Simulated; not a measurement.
# Single-point calculation, with input and output: ZnS

ZnS (F-43m, 2 atoms in the cell), computed with DFT, PBE, dispersion d3bjatm, plane waves, PAW, no spin polarisation.

The structure derives from an entry of the Crystallography Open Database.

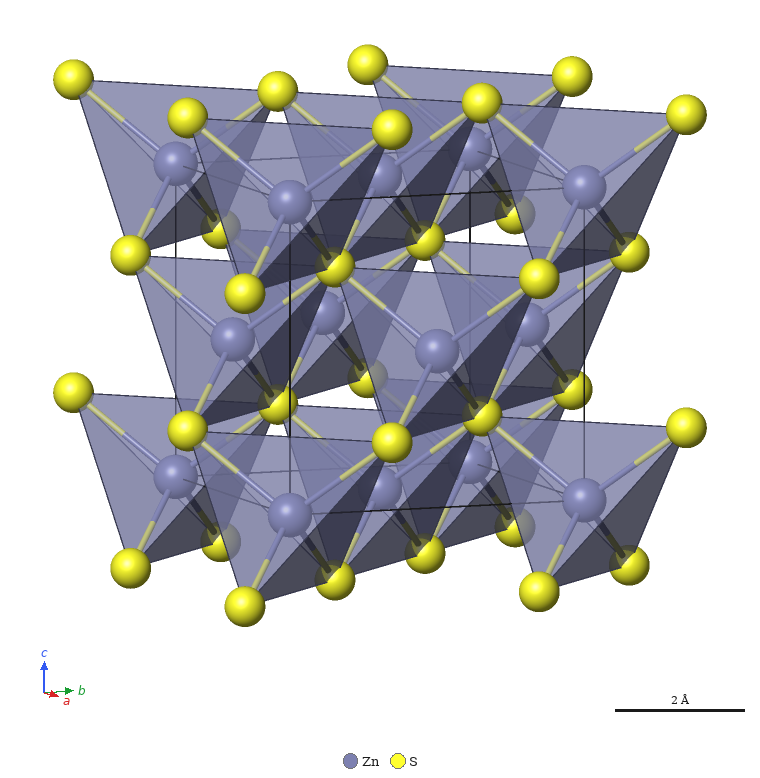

Figure 1. The structure as given in the input (polyhedral view of the cell 4 times as large as that of the calculation, set on its symmetry axes, seen slightly off an axis; polyhedra are completed across the faces of the cell).

## Input
```yaml
crystal:
  lattice:
    - [0.0, 2.464678812, 2.464678812]
    - [2.464678812, 0.0, 2.464678812]
    - [2.464678812, 2.464678812, 0.0]
  atoms:
    - { symbol: Zn, position: [0.0, 0.0, 0.0] }
    - { symbol: S, position: [0.75, 0.75, 0.75] }
basis:
  ecutwfc: 420
kpoints:
  mp_grid: { grid: [10, 10, 10] }
hamiltonian:
  xc: pbe
  dispersion: d3bjatm
scf:
  occupations: { method: fixed }
output:
  forces: true
  eigenvalues: true
  stress: true
```

Run on 1 thread of Intel Xeon @ 2.70GHz, 189 GiB of memory available, shared host.

Launched with:
```bash
dft run input.yaml --threads 1 --pin off --max-ram 3072MiB --backend cpu --events-out ev --progress --plain --runs-dir out
```

## What the program printed
```
Engine: dft, x86_64-unknown-linux-gnu
Pseudopotentials: kind: paw
Pseudopotential: Zn, paw, valence charge 12, recommended cutoff 420 eV (normal), Zn.paw
Pseudopotential: S, paw, valence charge 6, recommended cutoff 420 eV (normal), S.paw
Functional definition: PBE
  parameter kappa = 0.804
  parameter beta = 0.06672455060314922
  exchange = pbe_x(kappa = kappa, mu = beta*pi^2/3)
  correlation = pbe_c(beta = beta)
Crystal: 2 atoms, lattice volume = 29.944 Å³
Basis set: ecut = 420 eV, 561 PW (Γ), exchange–correlation on 48×48×48 points (8 copies of the dense FFT grid, shifted against one another)
Bands: 13, of which v1, the nominal top of the filled ones, is band 9 counted from 1 (8 counted from 0)
Symmetry: 24 space group operations
Space group: F-43m (ITA 216), of the structure as read, at distance tolerance 3.1e-5 Å
k-points: 47 of 1000 (time reversal used)
Non-local potential: Zn, projectors of the file, l = 0: 2, l = 1: 2, l = 2: 3, l = 3: 1
Non-local potential: S, projectors of the file, l = 0: 2, l = 1: 2, l = 2: 2
PAW form: soft (Blöchl's): semilocal exchange-correlation on the pseudo side does not see the compensation charge
PAW one-centre angular grid: Zn, 590 points (default); XC on 64 Gauss nodes
PAW one-centre angular grid: S, 110 points (default); XC on 64 Gauss nodes
Initial density: superposition of atomic densities (neutral atoms: chi_scale 0, normalization atom), corrected by the library's trained network
Initial wavefunctions: pseudopotential atomic-orbital guess
Functional: x = pbe(κ = 0.804, μ = 0.2195149727645171), c = pbe(β = 0.06672455060314922)
SCF iter   1: F=—  HF=-4222.504688 eV  |F-HF|=—  |Δ(HF+E_count)|=         —  Δρ=1.17e-3  dr2=2.72e-4  ethr=1.77e-3  ⟨swp⟩=4.7  Hψ=3378  notcnv=0  defer=79
preconditioner: auto → none  [insulator: Δε(μ)=2.627 eV  Ē_g=13.712 eV  n_scr=8 (ndim 8)  ℏωp=28.8 eV  f_vac=0.000  ε∞_Penn≈5.4]
SCF iter   2: F=—  HF=-4222.503362 eV  |F-HF|=—  |Δ(HF+E_count)|=   1.33e-3  Δρ=5.18e-4  dr2=7.25e-5  ethr=1.51e-6  ⟨swp⟩=2.0  Hψ=1479  notcnv=0  defer=88
SCF iter   3: F=—  HF=-4222.503344 eV  |F-HF|=—  |Δ(HF+E_count)|=   1.86e-5  Δρ=4.15e-4  dr2=2.38e-5  ethr=4.03e-7  ⟨swp⟩=2.0  Hψ=1010  notcnv=0  defer=81
SCF iter   4: F=—  HF=-4222.503428 eV  |F-HF|=—  |Δ(HF+E_count)|=   8.38e-5  Δρ=2.43e-4  dr2=1.02e-5  ethr=1.32e-7  ⟨swp⟩=2.0  Hψ=987  notcnv=0  defer=83
SCF iter   5: F=—  HF=-4222.503437 eV  |F-HF|=—  |Δ(HF+E_count)|=   9.73e-6  Δρ=1.30e-4  dr2=3.06e-6  ethr=5.68e-8  ⟨swp⟩=2.4  Hψ=1019  notcnv=0  defer=85
SCF iter   6: F=—  HF=-4222.503437 eV  |F-HF|=—  |Δ(HF+E_count)|=   8.54e-7  Δρ=3.88e-5  dr2=2.61e-7  ethr=1.70e-8  ⟨swp⟩=2.4  Hψ=1021  notcnv=0  defer=85
SCF iter   7: F=-4222.503437 eV  HF=-4222.503437 eV  |F-HF|=9.97e-10  |Δ(HF+E_count)|=   6.88e-8  Δρ=3.06e-6  dr2=1.76e-9  ethr=5.56e-10  ⟨swp⟩=7.3  Hψ=3235  notcnv=0
SCF 1 converged in 7 iterations: F = -4222.503437 eV  dr2 = 1.76e-9
  greatest PAW one-centre occupation: 0.981 electrons in one spin orbital (limit 2), on the Zn atom at site 0 (counted from 0), in its partial waves of l = 2
SCF converged after 7 iterations
Free energy (F): -4222.503437 eV
Harris-Foulkes:  -4222.503437 eV  (|F-HF|=9.97e-10)
Internal energy: -4222.503437 eV  (E = F + TS)
E sigma→0 (E₀):  -4222.503437 eV
Fermi energy:    9.997857 eV
--- Per-component energies (eV) ---
  E_band       = 57.998157
  E_kinetic    = 247.439359
  E_local      = -1854.451854  (includes V_loc(G=0)·N_el)
  E_nonlocal   = 640.351595
  E_hartree    = 782.860324
  E_xc         = -239.205841
  E_vxc        = -145.938901  (∫ρ·V_xc dr)
  E_paw        = -2424.671651  (= ΣΔE_a)
  E_vpaw       = -395.123217  (= ΣTr[D̂ρ^β])
  E_aug_tail   = -0.000350  (compensation charges beyond the density's cutoff)
  E_ewald      = -1374.065795
  E_disp       = -0.759224  (pairwise vdW)
  E_smearing   = -0.000000  (= −TS)
  E_closure    = 0.000000  (closes the sum)
  Σ components = -4222.503437   (vs F -4222.503437, Δ=0.00e0)
--- Forces (eV/Å), atoms counted from 1 ---
  atom   1  Zn    -0.00000000     0.00000000     0.00000000
  atom   2  S      0.00000000    -0.00000000    -0.00000000
  max |Σ_I F_I| component: 1.11e-16 eV/Å
--- Stress (GPa, compression-positive) ---
       36.143536       0.000000      -0.000000
        0.000000      36.143536       0.000000
       -0.000000       0.000000      36.143536
  P = ⅓ Tr σ = 36.1435 GPa (361.435 kbar)
--- Band table (eV; the first three rows and the last of 47) ---
  k-point 0: bands = ["-5.5013", "2.1045", "2.1045", "2.1045", "2.9869", "2.9869", "9.9979", "9.9979", "9.9979", "13.3684", "15.9582", "15.9582", "15.9582"]
  k-point 1: bands = ["-5.3847", "2.0852", "2.1277", "2.1277", "2.9837", "2.9837", "9.0583", "9.8371", "9.8371", "13.9189", "16.0573", "16.2023", "16.2023"]
  k-point 2: bands = ["-5.0574", "2.0510", "2.1849", "2.1849", "2.9823", "2.9823", "7.3090", "9.4611", "9.4611", "14.2046", "16.6572", "16.6572", "16.9370"]
  k-point 46: bands = ["-3.4350", "2.1102", "2.6134", "2.7225", "2.9645", "3.7002", "3.9640", "5.7022", "6.1156", "15.0211", "16.2772", "18.8171", "18.8246"]
```

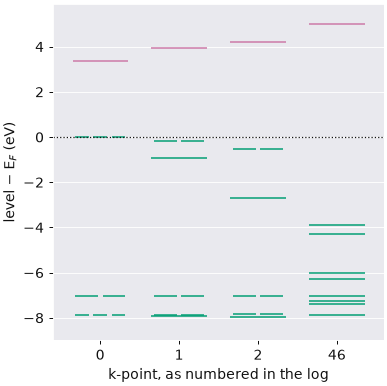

Figure 2. Kohn–Sham levels near the Fermi level (dotted) at the few k-points that the log prints; levels within 0.02 eV of each other stand side by side. Among these points the highest filled and lowest empty levels are 3.37 eV apart; the gap on the full mesh, 2.63 eV, has an edge at a point that isn't printed.

## Results in brief

| quantity | value |
| --- | --- |
| outcome | converged |
| space group (tolerance 0.01 Å) | F-43m (216) |
| electrons treated | 18 |
| free energy | −4222.5034 eV |
| Fermi energy | 9.998 eV |
| gap on the k-point mesh | 2.63 eV |
| pressure | 36.14 GPa |
| largest force (length of the vector) | under 0.001 eV/Å |
| wall time | 2.5 s |
| peak memory | 0.32 GiB |

Settings chosen away from the usual ones: hamiltonian.dispersion set to d3bjatm. The cell is under a pressure of 36 GPa at this level, so it is not at its equilibrium volume.
